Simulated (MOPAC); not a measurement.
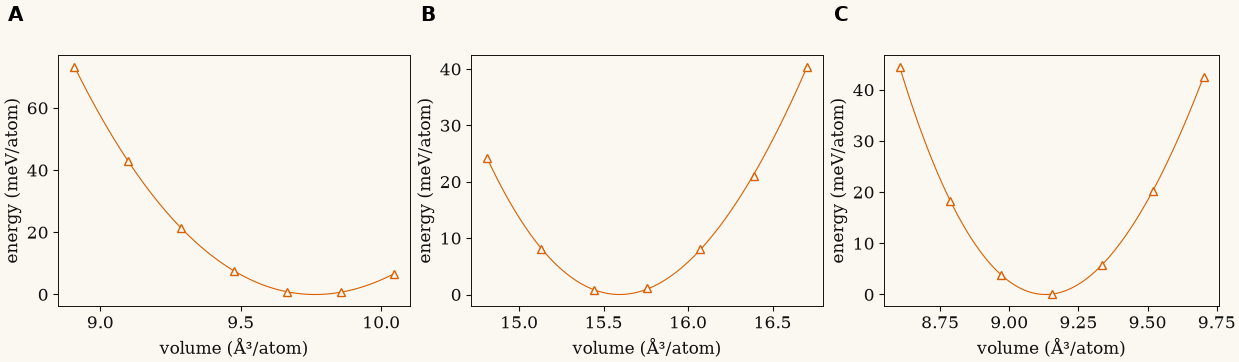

Each panel shows the energy against volume for one of these solids: BN, Fmm2 (No. 42); C, C2/m (No. 12); KTlO₂, R-3m (No. 166).

Calculation (MOPAC 23.2.5): tight-binding or semiempirical theory, no spin polarisation; energies at scaled volumes of the given cell, shape and fractions fixed, counted from the fit's minimum, third-order Birch-Murnaghan fit. Level: PM7.

Match the panels to the solids.

A is BN (energy from 0.73 meV/atom to 73.23 meV/atom, V0 9.764 Å³/atom, B0 274 GPa); B is KTlO₂ (energy from 0.83 meV/atom to 40.41 meV/atom, V0 15.59 Å³/atom, B0 182 GPa); C is C (energy from 0.07 meV/atom to 44.51 meV/atom, V0 9.131 Å³/atom, B0 423 GPa).

For BN, limits of the calculation: gamma point supercell; shape and atomic fractions are frozen while scaling, which makes layered, chain and framework solids too stiff.

For C, limits of the calculation: gamma point supercell; shape and atomic fractions are frozen while scaling, which makes layered, chain and framework solids too stiff.

For KTlO₂, limits of the calculation: gamma point supercell; spin-orbit coupling left out, heavy elements; shape and atomic fractions are frozen while scaling, which makes layered, chain and framework solids too stiff.

Run times: 24 timed runs behind this took 3.7 to 98 s of wall time each (median 12 s), on one thread of Arm Neoverse V1. Launch command of the longest: `mopac BN.mop`. The hosts were shared with other jobs, which can slow a run.
